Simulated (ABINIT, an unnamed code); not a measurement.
# Pt: vibrational entropy S against temperature, fitted and tested on a withheld row

System: Pt, 1 Pt in the cell, space group Fm-3m. Cell as run: a = 2.807, b = 2.807, c = 2.807 Å, angles 60.0, 60.0, 60.0°, 1 atoms.

Method: DFT PBE, scalar-relativistic, plane waves, PseudoDojo norm-conserving pseudopotentials (ABINIT 10.8.3). Settings shared by all rows: cutoff 38 Ha, 12×12×12 k-mesh, nonlocal form Legendre, Gaussian occupations, smearing width 0.01 Ha, 4×4×4 q-mesh, DOS mesh 20×20×20. The base run prints -0.78 GPa, mostly the error of a finite basis; the relaxation, with a smoothed and higher cutoff, had brought the cell to rest. λ is 0.54 by tetrahedra on the dense mesh and 0.56 by the unnamed code's sums without a broadening; neither is converged in the meshes. These are harmonic frequencies at zero temperature: anharmonic shifts and linewidths and thermal expansion are left out. Spin-orbit coupling is left out, which can matter for the heavy elements here. The cutoff lies under the value recommended for these files.

Harmonic thermodynamic functions per atom, summed over the density of states scaled to three modes an atom; melting is ignored.

Results; the value marked ? is withheld:

```csv
temperature (K),vibrational entropy S (J/mol-atom/K)
0,0.00
50,6.17
100,17.34
200,32.59
300,42.30
400,?
500,54.82
600,59.34
700,63.16
800,66.47
900,69.40
1000,72.02
```

**Question.** Fit the rows given and predict the vibrational entropy S at temperature = 400 K.

**Law.** At high temperature the harmonic entropy is S = 3R [ln(T/θ₀) + 1] + b/T², with kθ₀ the geometric mean of ħω, so S − 3R ln T is a straight line in 1/T² (3R = 24.943 J/(mol K), T in K). Only rows from 300 K up are used. In symbols, S − 3R ln T = c0 + c1 (10⁴/T²), with vibrational entropy S in J/mol-atom/K.

**Fit.** Least squares on 7 rows: the means are 0.0338953 for 10⁴/T² and -100.208 for S − 3R ln T; the sums about the means are Sxx = 0.00758787 and Sxy = 0.0232378. So c1 = Sxy/Sxx = 3.0625 and c0 = -100.208 − c1 × 0.0338953 = -100.312.

```csv
temperature (K),10⁴/T²,S − 3R ln T,computed,fit,computed − fit
300,0.11111,-99.9717,42.30,42.300,0.000
500,0.04,-100.1935,54.82,54.824,-0.004
600,0.027778,-100.2212,59.34,59.334,0.006
700,0.020408,-100.2462,63.16,63.157,0.003
800,0.015625,-100.2669,66.47,66.473,-0.003
900,0.012346,-100.2749,69.40,69.401,-0.001
1000,0.01,-100.2829,72.02,72.022,-0.002
```

The intercept is 3R (1 − ln θ₀), so θ₀ = exp(1 − c0/3R) = 152 K, or 105 cm⁻¹.

**Prediction.** At temperature = 400 K, 10⁴/T² = 0.0625, the fit gives S − 3R ln T = -100.1206, so the law predicts 49.327 J/mol-atom/K. The computed value is 49.33 J/mol-atom/K, within one unit of its last digit of the prediction. The row lies between fitted rows, so this is an interpolation.

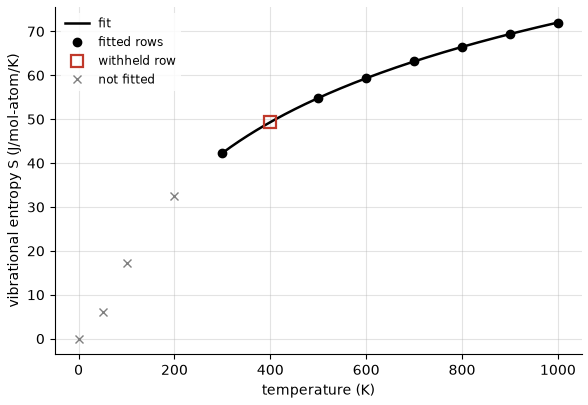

The rows, the fitted law and the withheld row.

Wall times in the study that this comes from, which may hold more runs than are used here (ABINIT, PBE, Pt, 1 atom, k-mesh 12×12×12, cutoff 38 Ha), on shared hosts:

| run | q-mesh | hardware | wall time |
| --- | --- | --- | --- |
| single point | – | 8 MPI ranks of Intel Xeon 6975P-C (Granite Rapids) | 7.9 s |
| phonons by linear response | 4×4×4 | 8 MPI ranks of Intel Xeon 6975P-C (Granite Rapids) | 27 min |
| phonon density of states | 4×4×4 | 1 thread of Intel Xeon 6975P-C (Granite Rapids) | 0.72 s |

Each time is that of one step. Some steps read the files of earlier runs, which need not all be listed here.

[Host names and launcher messages were left out of these logs when they were recorded.]

[Logs are printed without paths, hosts, clocks, repeated set-up lines and the standing remarks that a program may print on its own settings, such as how far it seeks lower states.]

[Hosts, paths, dates, database ids (printed as entryN), source tags and the programs' standing remarks are cut or masked in the printed files.]
